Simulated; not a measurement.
# MgF₂: what Al Kα photoemission sees of the valence band

Sellaite (MgF₂) in the tetragonal space group P4₂/mnm; a = 4.625 Å and c = 3.052 Å. Calculated with the PBE functional (a plane-wave cutoff of 420 eV and 6 × 6 × 8 k-points); the density of states was taken on 10 × 10 × 14 k-points. Each shell's density of states is weighted with its atomic cross section and its angular factor (linearly polarised light, analyser at 0°) and broadened (Gaussian of 0.35 eV, Lorentzian of 0.2 eV growing by 0.03 eV per eV of depth).

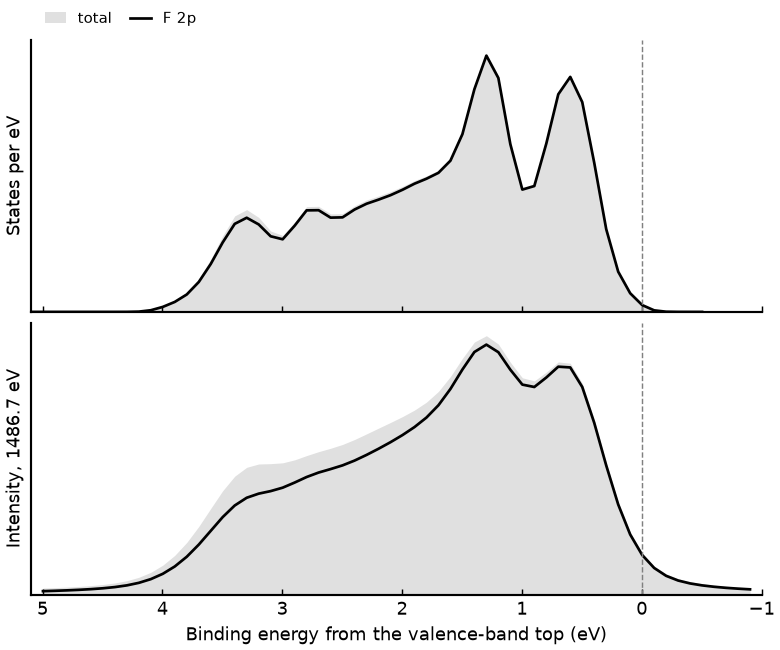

Nearly all filled states in the plot are F 2p, so the spectrum follows the density of states. In the plot the spectrum peaks at 0.7 eV (F 2p, 98 %) and 1.3 eV (F 2p, 97 %). Another strong line lies outside the plot: F 2s at 20.0 eV.

Kohn–Sham levels stand in for ionisation energies here, which is an approximation.

Run time: 5.8 s on 2 threads of AMD EPYC 9R45 (Zen 5), shared host (SCF, bands and DOS, PBE, MgF2, 6 atoms, k-mesh 6×6×8, cutoff 420 eV, dense mesh 10×10×14).
